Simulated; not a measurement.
**C₃H₁₁NO₃Ti: single-point calculation**

The run: single-point calculation of C₃H₁₁NO₃Ti, SMILES C[O][Ti]([NH2])([O]C)[O]C. Method and program: RKS PBE0-D4/def2-TZVPP.

The geometry comes from this level: PBE0-D4/def2-TZVP.

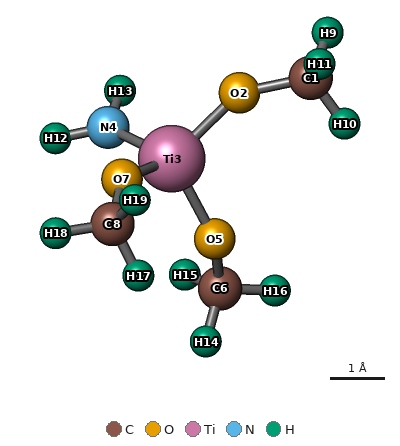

The structure as given in the input (ball-and-stick view, seen at a tilt; atoms are numbered from 1 in the order of the input). Sticks mark near contacts. Bond lengths as drawn: C–H 1.10 Å, C–O 1.39 Å, H–N 1.01 Å, N–Ti 1.89 Å and O–Ti 1.79 Å.

**The input**
```yaml
crystal:
  periodic: [false, false, false]
  atoms:
    - {symbol: C, position_ang: [-1.427780, -1.534405, 2.112549]}
    - {symbol: O, position_ang: [-1.411892, -0.912327, 0.871014]}
    - {symbol: Ti, position_ang: [-0.497996, 0.047083, -0.332138]}
    - {symbol: N, position_ang: [-1.665885, 1.305434, -1.124745]}
    - {symbol: O, position_ang: [0.805669, 0.905906, 0.547651]}
    - {symbol: C, position_ang: [1.310926, 2.156063, 0.887229]}
    - {symbol: O, position_ang: [0.276983, -0.917666, -1.625188]}
    - {symbol: C, position_ang: [1.423837, -1.539800, -2.100824]}
    - {symbol: H, position_ang: [-2.396322, -1.375131, 2.599268]}
    - {symbol: H, position_ang: [-0.643383, -1.134807, 2.766588]}
    - {symbol: H, position_ang: [-1.273431, -2.614132, 2.006068]}
    - {symbol: H, position_ang: [-1.600298, 1.624176, -2.080704]}
    - {symbol: H, position_ang: [-2.528270, 1.626625, -0.708929]}
    - {symbol: H, position_ang: [2.332997, 2.268076, 0.508066]}
    - {symbol: H, position_ang: [0.694487, 2.959643, 0.467767]}
    - {symbol: H, position_ang: [1.337975, 2.271351, 1.976691]}
    - {symbol: H, position_ang: [2.322278, -1.141197, -1.614326]}
    - {symbol: H, position_ang: [1.516778, -1.379564, -3.180644]}
    - {symbol: H, position_ang: [1.381526, -2.619628, -1.918892]}
basis:
  gaussian: {orbitals: def2-TZVPP}
hamiltonian: {xc: pbe0, dispersion: d4}
output: {orbitals: {seedname: orbitals}}
```

Run as:
```bash
dft run in.yaml --threads 4 --pin off --events-out ev --progress --plain --max-ram 66560MiB --backend cuda --devices 0, --max-vram 37GiB
```

**Output**
```
Functional definition: PBE0
  name "PBE0"
  cite "Adamo & Barone, J. Chem. Phys. 110, 6158 (1999) doi:10.1063/1.478522"
  cite "Perdew, Burke & Ernzerhof, Phys. Rev. Lett. 77, 3865 (1996) doi:10.1103/PhysRevLett.77.3865"
  parent pbe
  parameter a = 0.25
  parameter kappa = 0.804
  parameter beta = 0.06672455060314922
  exchange = (1 - a)*pbe_x(kappa = kappa, mu = beta*pi^2/3) + a*exact_x
  correlation = pbe_c(beta = beta)
2309 factors; their error is unknown
mean field evaluation 1: about -34005.4058 eV, gradient 1.1e2 eV
mean field evaluation 2: about -33775.4784 eV, gradient 4.4e2 eV
mean field evaluation 4: about -34026.3030 eV, gradient 3.1e1 eV
mean field evaluation 8: about -34028.0546 eV, gradient 1.1e-1 eV
mean field evaluation 16: about -34028.1788 eV, gradient 3.0e-4 eV
mean field -34028.17882253 eV, -1250.5125065999 hartree, gradient 7.4e-5 eV, S^2 0.000000; 0 other end points of the search recorded, 0 dependent functions left out
reference -34028.17887193 eV, -1250.5125084155 hartree; 41, 41 occupied and 394, 394 virtual orbitals, 2309 factors
Total energy: -34028.53538837 eV, -1250.5256101530 hartree
```

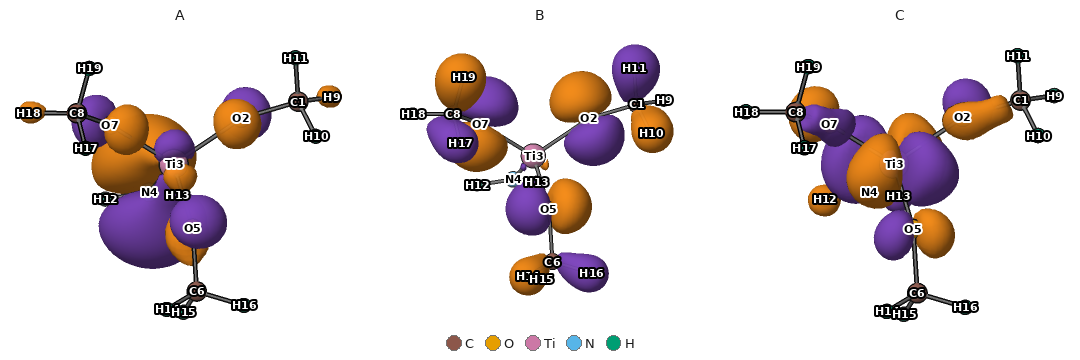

Three frontier orbitals at ±0.1 Å⁻³ᐟ² (orange and purple are the two phases). B is the HOMO−1 (−7.52 eV). By Hirshfeld shares it lies mainly on O2 (25 %), O7 (25 %) and O5 (15 %). A is the HOMO (−7.04 eV). C is the LUMO (−0.67 eV). It lies mainly on Ti3 (70 %). The HOMO–LUMO gap is 6.37 eV between the orbital energies.

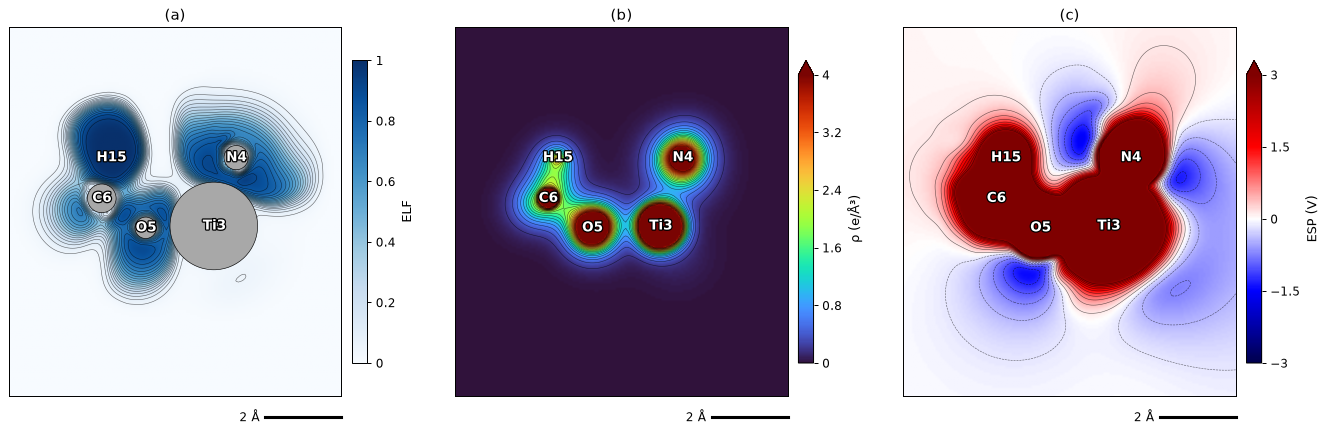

(a) ELF; (b) total electron density; (c) electrostatic potential on the plane of atoms N4, Ti3 and O5. Grey discs, where drawn, cover atomic cores. The section cuts through Ti, N, O, C and H sites. Ti–N (1.89 Å): ρ is about 0.93 e/Å³ halfway; the ELF peaks at about 0.90 in the valence shell of N, 0.6 Å from its nucleus, and is about 0.35 at the midpoint. C–H (1.10 Å): ρ at the midpoint is about 2 e/Å³; the ELF climbs to about 1 towards the hydrogen, as it does in any bond to H; a covalent bond by its length.

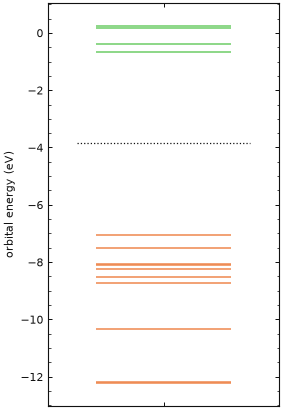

Orbital energies near the frontier; the dotted line parts filled from empty levels, and levels within 0.02 eV of each other stand side by side. Highest filled −7.04 eV, lowest empty −0.67 eV, 6.37 eV apart.

**Results in brief**

```json
{"quantity": "outcome", "value": "converged"}
{"quantity": "total energy", "value": "−34028.5354 eV"}
{"quantity": "mean-field energy", "value": "−34028.1789 eV"}
{"quantity": "dispersion energy", "value": "−0.3565 eV"}
{"quantity": "SCF solution under orbital rotations", "value": "stable"}
{"quantity": "HOMO", "value": "−7.04 eV"}
{"quantity": "LUMO", "value": "−0.67 eV"}
{"quantity": "hardware", "value": "4 CPU threads and a GPU, shared host"}
{"quantity": "wall time", "value": "6 s (CPU time 7.3 s)"}
{"quantity": "peak memory", "value": "0.94 GiB"}
```

Hardware used: one NVIDIA H100 GPU, with 4 threads of AMD EPYC 7R13. The machine and GPU were shared, and the program was a development build.
